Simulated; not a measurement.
# Formation energy of O_i in In₆TeO₁₂

An O interstitial, placed in a void with 6 neighbours (O_i) in In₆TeO₁₂ (R3̄), in a supercell of 57 atoms. The energies are r²SCAN results of an electronic-structure code, at geometries from LDA. Formation energies are given with chemical potentials of the pure elements. For O this is the O-rich limit, where the defect costs the least; other conditions shift all charge states alike. The solid line is the lowest formation energy, dotted lines continue each charge state, and the slope is the charge.

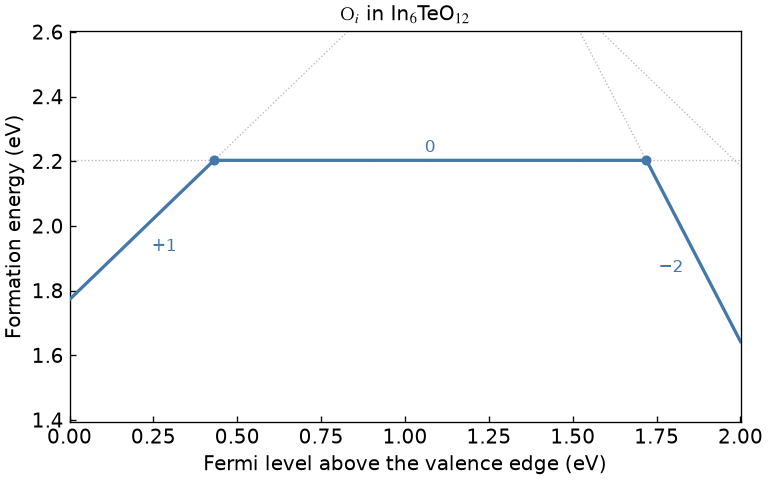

As the Fermi level rises through the gap, the lowest state goes +1 → 0 → −2. The transition levels are ε(+1/0) = 0.43 eV and ε(0/−2) = 1.72 eV above the valence edge. −1 is never the lowest state: the defect goes from 0 straight to −2, which is called negative-U behaviour.

| charge state | formation energy at the valence edge (eV) | at the conduction edge (eV) |
| --- | --- | --- |
| +1 | 1.77 | 3.77 |
| 0 | 2.20 | 2.20 |
| −1 | 4.19 | 2.19 |
| −2 | 5.64 | 1.64 |

Charge states from +1 to −2 were run. Only this site was run; in some charge states another one may be lower. The corrections for finite cell size reach 0.27 eV. The gap is 2.00 eV in r²SCAN, as a rule still less than the measured one. Whether In₆TeO₁₂ takes this structure at room conditions isn't tested here.

Unless a measurement is named, the values are calculated.

Wall times in the study that this comes from, which may hold more runs than are used here, all on 4 threads of Arm Neoverse V2, shared host:

| run | level | formula | atoms | charge | k-mesh | cutoff | wall time |
| --- | --- | --- | --- | --- | --- | --- | --- |
| SCF | r2SCAN | In18Te3O37 | 58 | -2 | 1×1×1 | 500 eV | 16 s |
| SCF and fields at the nuclei | r2SCAN, spin-polarised | In18Te3O37 | 58 | -2 | 1×1×1 | 500 eV | 47 s |
| SCF and fields at the nuclei | r2SCAN, spin-polarised | In18Te3O37 | 58 | -1 | 1×1×1 | 500 eV | 47 s |
| SCF | r2SCAN | In18Te3O37 | 58 | 0 | 1×1×1 | 500 eV | 14 s |
| SCF and fields at the nuclei | r2SCAN, spin-polarised | In18Te3O37 | 58 | 0 | 1×1×1 | 500 eV | 49 s |
| SCF and fields at the nuclei | r2SCAN, spin-polarised | In18Te3O37 | 58 | +1 | 1×1×1 | 500 eV | 49 s |
| SCF | r2SCAN | In6TeO12 | 57 | 0 | 1×1×1 | 500 eV | 15 s |
| place-levels (post-processing) | r2SCAN | In18Te3O37 | 58 | 0 | – | – | 0.42 s |

Each time is that of one step. Some steps read the files of earlier runs, which need not all be listed here.
